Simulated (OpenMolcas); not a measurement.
# Pm³⁺ among point charges: CASSCF levels and susceptibility

Aim: the splitting of the states of Pm³⁺ in the field of 8 point charges, its lowest levels with spin-orbit coupling and its magnetic susceptibility.

The numbers are computed with OpenMolcas 26.06 (state-averaged CASSCF, spin-orbit coupling by RASSI with atomic mean-field integrals), except any that are marked as measured or tabulated.

## (1) Starting point

* Species: Pm³⁺ (promethium, Z = 61, 58 electrons)
* Basis: ANO-RCC-VTZP [8s7p5d3f2g1h], 104 functions
* Scalar Hamiltonian: DKH2, point nucleus
* Inactive shells: 1s 2s 2p 3s 3p 3d 4s 4p 4d 5s 5p
* Active space: 4 electrons in 7 orbitals (4f)
* Some configurations of this space: 4f4
* Orbitals: optimised for the highest spin of each parity, averaged over all roots

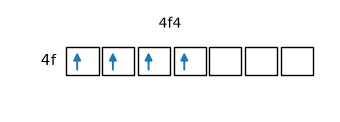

The shells outside the core, filled by Hund's rule for the drawing.

The ion sits among 8 point charges of -1 e arranged as a square antiprism (D4d), 2.79 Å from the ion, with a polar angle of 54.4° against the regular 57.3°.

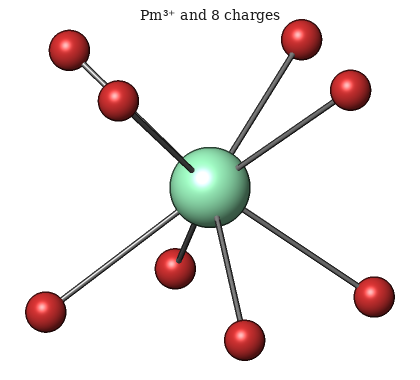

The ion and the point charges (red).

Each step is its own input file, run in one work folder so that later steps find the files of earlier ones. Labels, J, g values, rates, χT and fits are worked out afterwards by a script from the matrices that RASSI stores.

## (2) GATEWAY and SEWARD: basis and integrals

a.inp

```
&GATEWAY
Coord
1

Pm 0.0 0.0 0.0
Basis=ANO-RCC-VTZP
Group=NoSym
NoMove
AngMom=0.0 0.0 0.0
AMFI
XField
8 Angstrom 0
2.096784 0.868516 1.622737 -1.000000
-0.868516 2.096784 1.622737 -1.000000
-2.096784 -0.868516 1.622737 -1.000000
0.868516 -2.096784 1.622737 -1.000000
2.096784 -0.868516 -1.622737 -1.000000
0.868516 2.096784 -1.622737 -1.000000
-2.096784 0.868516 -1.622737 -1.000000
-0.868516 -2.096784 -1.622737 -1.000000
&SEWARD
```

The log of the run:

```text
Basis set label: PM.ANO-RCC...8S7P5D3F2G1H.

      Electronic valence basis set:
      ------------------
      Associated Effective Charge  61.000000 au
      Associated Actual Charge     61.000000 au
      Nuclear Model: Point charge

      Shell  nPrim  nBasis  Cartesian Spherical Contaminant
         s      25       8        X
         p      22       7        X
         d      15       5                 X
         f      11       3                 X
         g       4       2                 X
         h       2       1                 X
                  Relativistic Douglas-Kroll-Hess integrals:
                    - DKH order of Hamiltonian: 2
                    - DKH order of Properties : 0
                  Atomic mean-field integrals
```

## (3) CASSCF: quintets, 35 roots

a.inp

```
&RASSCF
FileOrb=start.orb
Symmetry=1
Spin=5
nActEl=4 0 0
Inactive=27
Ras2=7
CIRoot=35 35 1
SDav=35
CIMx=300
Iter=120 100
PrWF=0.3
OrbListing=Nothing
MaxOrb=0
>>> COPY $Project.JobIph JOB001
```

start.orb holds the contracted functions of the basis, ordered by shell, or the orbitals of the step before.

The log of the run, cut to the lines that bear on the results:

```text
[...]
      Number of active orbitals                  7
[...]
      Spin quantum number                      2.0
[...]
      Active orbitals                            7
[...]
      Number of CSFs                            35
      Number of root(s) required                35
[...]
      Convergence after  9 iterations
[...]
      Natural orbitals and occupation numbers for root  1
      sym 1:   0.719201   0.334917   0.838070   0.334917   0.838070   0.215623   0.719202
      Natural orbitals and occupation numbers for root  2
      sym 1:   0.413317   0.586683   0.768603   0.231397   0.964579   0.422509   0.612912
      Natural orbitals and occupation numbers for root  3
      sym 1:   0.964579   0.231397   0.612912   0.586683   0.413317   0.422509   0.768603
::    RASSCF root number  1 Total energy: -10015.45285393
::    RASSCF root number  2 Total energy: -10015.45280245
::    RASSCF root number  3 Total energy: -10015.45280245
[...]
::    RASSCF root number 27 Total energy: -10015.34410373
::    RASSCF root number 28 Total energy: -10015.34402908
::    RASSCF root number 29 Total energy: -10015.34402886
::    RASSCF root number 30 Total energy: -10015.34398883
```

## (4) CASSCF: triplets, 162 roots

a.inp

```
&RASSCF
FileOrb=start.orb
Symmetry=1
Spin=3
nActEl=4 0 0
Inactive=27
Ras2=7
CIRoot=162 162 1
SDav=210
CIMx=300
Iter=120 100
PrWF=0.3
OrbListing=Nothing
MaxOrb=0
CIOnly
>>> COPY $Project.JobIph JOB002
```

The log of the run, cut to the lines that bear on the results:

```text
[...]
      Number of active orbitals                  7
[...]
      Spin quantum number                      1.0
[...]
      Active orbitals                            7
[...]
      Number of CSFs                           210
      Number of root(s) required               162
[...]
      Natural orbitals and occupation numbers for root  1
      sym 1:   0.580841   0.563748   0.572423   0.566120   0.572278   0.563748   0.580842
      Natural orbitals and occupation numbers for root  2
      sym 1:   0.580842   0.563748   0.572278   0.566120   0.572423   0.563748   0.580841
      Natural orbitals and occupation numbers for root  3
      sym 1:   0.568778   0.574539   0.554821   0.603723   0.554821   0.574539   0.568778
::    RASSCF root number  1 Total energy: -10015.37037874
::    RASSCF root number  2 Total energy: -10015.37037874
::    RASSCF root number  3 Total energy: -10015.37036759
[...]
::    RASSCF root number 27 Total energy: -10015.33889589
::    RASSCF root number 28 Total energy: -10015.33882526
::    RASSCF root number 29 Total energy: -10015.33882526
::    RASSCF root number 30 Total energy: -10015.33875298
```

CIOnly: the orbitals of an earlier block are kept, and only the CI is solved.

## (5) CASSCF: singlets, 162 roots

a.inp

```
&RASSCF
FileOrb=start.orb
Symmetry=1
Spin=1
nActEl=4 0 0
Inactive=27
Ras2=7
CIRoot=162 162 1
SDav=196
CIMx=300
Iter=120 100
PrWF=0.3
OrbListing=Nothing
MaxOrb=0
CIOnly
>>> COPY $Project.JobIph JOB003
```

The log of the run, cut to the lines that bear on the results:

```text
[...]
      Number of active orbitals                  7
[...]
      Spin quantum number                      0.0
[...]
      Active orbitals                            7
[...]
      Number of CSFs                           196
      Number of root(s) required               162
[...]
      Natural orbitals and occupation numbers for root  1
      sym 1:   0.780941   0.505827   0.645523   0.135417   0.645523   0.505827   0.780941
      Natural orbitals and occupation numbers for root  2
      sym 1:   0.780941   0.505827   0.645523   0.135417   0.645523   0.505827   0.780941
      Natural orbitals and occupation numbers for root  3
      sym 1:   0.551195   0.463065   0.841570   0.463065   0.841570   0.288339   0.551195
::    RASSCF root number  1 Total energy: -10015.32012369
::    RASSCF root number  2 Total energy: -10015.32012369
::    RASSCF root number  3 Total energy: -10015.32001921
[...]
::    RASSCF root number 27 Total energy: -10015.29366773
::    RASSCF root number 28 Total energy: -10015.29327251
::    RASSCF root number 29 Total energy: -10015.29327251
::    RASSCF root number 30 Total energy: -10015.29302606
```

CIOnly: the orbitals of an earlier block are kept, and only the CI is solved.

## (6) State interaction with spin-orbit coupling

a.inp

```
&RASSI
NrOfJobIphs=3 32 106 31
1 2 3 4 5 6 7 8 9 10 11 12 13 14 15 16 17 18 19 20 21 22 23 24 25 26 27
28 29 30 31 32
1 2 3 4 5 6 7 8 9 10 11 12 13 14 15 16 17 18 19 20 21 22 23 24 25 26 27
28 29 30 31 32 33 34 35 36 37 38 39 40 41 42 43 44 45 46 47 48 49 50 51
52 53 54 55 56 57 58 59 60 61 62 63 64 65 66 67 68 69 70 71 72 73 74 75
76 77 78 79 80 81 82 83 84 85 86 87 88 89 90 91 92 93 94 95 96 97 98 99
100 101 102 103 104 105 106
1 2 3 4 5 6 7 8 9 10 11 12 13 14 15 16 17 18 19 20 21 22 23 24 25 26 27
28 29 30 31
IphNames
JOB001
JOB002
JOB003
EJob
SpinOrbit
DIPRint=1.0
SOCoupling=1000.0
Subsets=2
Property=9
'ANGMOM' 1 'ANGMOM' 2 'ANGMOM' 3 'MLTPL  1' 1 'MLTPL  1' 2 'MLTPL  1' 3
'AMFI' 1 'AMFI' 2 'AMFI' 3
SOProperty=3
'ANGMOM' 1 'ANGMOM' 2 'ANGMOM' 3
```

The log of the run, cut to the lines that bear on the results:

```text
SPIN-FREE ENERGIES:
  (Shifted by EMIN (a.u.) =     -10015.4528539279)
 SF State       Relative EMIN(au)   Rel lowest level(eV)    D:o, cm**(-1)      L_eff
     1             0.0000000000        0.0000000000              0.0000         6.0
     2             0.0000514798        0.0014008363             11.2985         6.0
     3             0.0000514798        0.0014008363             11.2985         6.0
     4             0.0000854989        0.0023265447             18.7648         6.0
     5             0.0000854989        0.0023265447             18.7648         6.0
     6             0.0001793857        0.0048813334             39.3706         6.0
     7             0.0001793857        0.0048813334             39.3706         6.0
     8             0.0002861931        0.0077877106             62.8121         6.0
     9             0.0002861931        0.0077877106             62.8121         6.0
    10             0.0003140884        0.0085467812             68.9344         6.0
[...]
Eigenvalues of complex Hamiltonian:
   -----------------------------------
  (Shifted by EMIN (a.u.) =     -10015.4528539279)
 SO State       Relative EMIN(au)   Rel lowest level(eV)    D:o, cm**(-1)     J-value
     1            -0.0197548047        0.0000000000              0.0000         4.0
     2            -0.0196863700        0.0018622040             15.0197         3.9
     3            -0.0196863700        0.0018622040             15.0197         3.9
     4            -0.0196621052        0.0025224816             20.3452         1.6
     5            -0.0196620818        0.0025231172             20.3503         1.6
     6            -0.0195470538        0.0056531888             45.5960         3.5
     7            -0.0195470539        0.0056531874             45.5960         3.5
     8            -0.0194984531        0.0069756814             56.2627         2.9
     9            -0.0194984531        0.0069756814             56.2627         2.9
    10            -0.0125147762        0.1970112112           1589.0026         5.0
    11            -0.0124977545        0.1974743970           1592.7384         4.9
[...]
```

Time for these steps: 56 s (1 thread, shared host).

Spin-free states:

```csv
state,degeneracy,E (cm-1),free-ion L (%)
quintet,1,0,I (100)
quintet,2,11,I (100)
quintet,2,19,I (100)
quintet,2,39,I (100)
quintet,2,63,I (100)
quintet,2,69,I (100)
quintet,2,81,I (100)
quintet,1,15156,F (100)
quintet,2,15157,F (100)
quintet,2,15181,F (100)
quintet,1,15185,S (100)
quintet,2,15234,F (100)
triplet,2,18101,K (100)
triplet,2,18104,K (100)
triplet,2,18105,K (100)
triplet,2,18109,K (100)
triplet,2,18115,K (100)
triplet,2,18118,K (100)
triplet,2,18119,K (100)
triplet,1,18120,K (100)
triplet,1,23090,H (100)
triplet,2,23107,H (100)
triplet,2,23113,H (100)
triplet,2,23150,H (100)
```

With spin-orbit coupling:

| E (cm-1) | Degeneracy | 2S+1 | J | abs mJ (%) | g |
| --- | --- | --- | --- | --- | --- |
| 0.0 | 1 | 5 | 4.00 | 0 (100) |  |
| 15.0 | 2 | 5 | 4.00 | 1 (100) | 0.00 0.00 1.27 |
| 20.3 | 2 | 5 | 4.00 | 4 (100) | 0.00 0.00 4.79 |
| 45.6 | 2 | 5 | 4.00 | 2 (100) | 0.00 0.00 2.47 |
| 56.3 | 2 | 5 | 4.00 | 3 (100) | 0.00 0.00 3.62 |
| 1589 | 1 | 5 | 5.00 | 0 (100) |  |
| 1593 | 2 | 5 | 5.00 | 1 (100) | 0.00 0.00 1.79 |
| 1598 | 2 | 5 | 5.00 | 5 (100) | 0.00 0.00 8.98 |
| 1603 | 2 | 5 | 5.00 | 2 (100) | 0.00 0.00 3.61 |
| 1614 | 2 | 5 | 5.00 | 3 (100) | 0.00 0.00 5.44 |
| 1620 | 2 | 5 | 5.00 | 4 (100) | 0.00 0.00 7.23 |
| 3339 | 1 | 5 | 6.00 | 0 (100) |  |
| 3341 | 2 | 5 | 6.00 | 1 (100) | 0.00 0.00 2.13 |
| 3346 | 2 | 5 | 6.00 | 6 (100) | 0.00 0.00 12.83 |
| 3348 | 2 | 5 | 6.00 | 2 (100) | 0.00 0.00 4.27 |
| 3358 | 2 | 5 | 6.00 | 3 (100) | 0.00 0.00 6.43 |
| 3366 | 2 | 5 | 6.00 | 4 (100) | 0.00 0.00 8.59 |
| 3366 | 2 | 5 | 6.00 | 5 (100) | 0.00 0.00 10.73 |
| 5203 | 1 | 5 | 7.00 | 0 (100) |  |
| 5206 | 2 | 5 | 7.00 | 1 (100) | 0.00 0.00 2.34 |
| 5210 | 2 | 5 | 7.00 | 7 (100) | 0.00 0.00 16.46 |
| 5215 | 2 | 5 | 7.00 | 2 (100) | 0.00 0.00 4.69 |
| 5227 | 2 | 5 | 7.00 | 3 (100) | 0.00 0.00 7.05 |
| 5236 | 2 | 5 | 7.00 | 6 (100) | 0.00 0.00 14.13 |

The table of states holds 24 of 91 computed; the rest, higher up, is left out. Principal g values are given for doublets only; a zero marks a field direction without first-order Zeeman splitting.

Powder χT (cm³ K/mol): 0.17 at 2 K, 0.41 at 5 K, 0.66 at 10 K, 0.81 at 20 K, 0.90 at 50 K, 0.93 at 100 K, 0.95 at 150 K, 0.97 at 200 K, 0.99 at 250 K, 1.00 at 300 K.

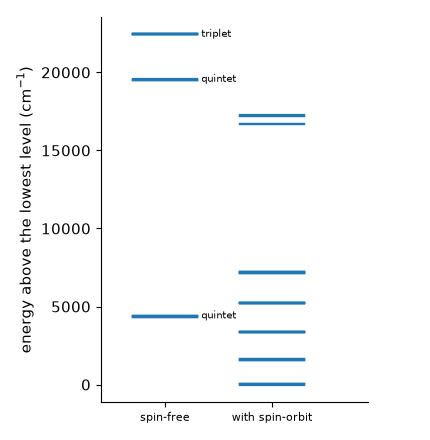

The states in the field without (left) and with (right) spin-orbit coupling.

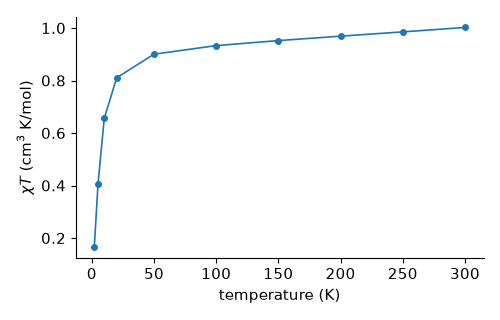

χT against temperature.

Stevens parameters of the J = 4 multiplet, 56 cm⁻¹ wide (cm⁻¹): B20 = 2.478e-01, B40 = -2.103e-02, B60 = 1.147e-04.

Orbitals of the lowest block (energies include the constant potential of the surroundings):

```csv
shell,space,energy (hartree),mean occupation,⟨r²⟩ (bohr²)
1s,inactive,-1666.4198,2.000,0.000698
2s,inactive,-274.9700,2.000,0.0115
2p,inactive,-245.7551,6.000,0.00920
3s,inactive,-61.4961,2.000,0.0769
3p,inactive,-52.0676,6.000,0.0769
3d,inactive,-38.9224,10.000,0.0653
4s,inactive,-12.7321,2.000,0.396
4p,inactive,-9.5195,6.000,0.445
4d,inactive,-4.8098,10.000,0.547
4f,RAS2,,4.000,1.02
5s,inactive,-1.4131,2.000,2.29
5p,inactive,-0.5065,6.000,3.00
```

## (7) Results

| quantity | value |
| --- | --- |
| method | CASSCF |
| spin-free ground state | quintet, 1-fold in its orbital part |
| first state of the same spin within the active space | quintet at 11.3 cm⁻¹ |
| lowest level | 1-fold |
| next level | 15.0 cm⁻¹ |
| χT at 300 K | 1.00 cm³ K/mol |
| effective moment at 300 K | 2.83 μB |

The spin-free ground state (quintet) comes to 100 % from free-ion I terms and keeps the highest spin of the shell. The triplets, singlets rest on orbitals optimised for another spin in at least one step, which raises them against the optimised states. Not all states of the active space went into the spin-orbit step. High states of lower spin are left out of the spin-orbit mixing, and CASSCF puts spin-flip levels too high. This is an electrostatic model: the charges have no orbitals.

The OpenMolcas run behind this took 56 s (wall time) on one thread (processor not recorded).
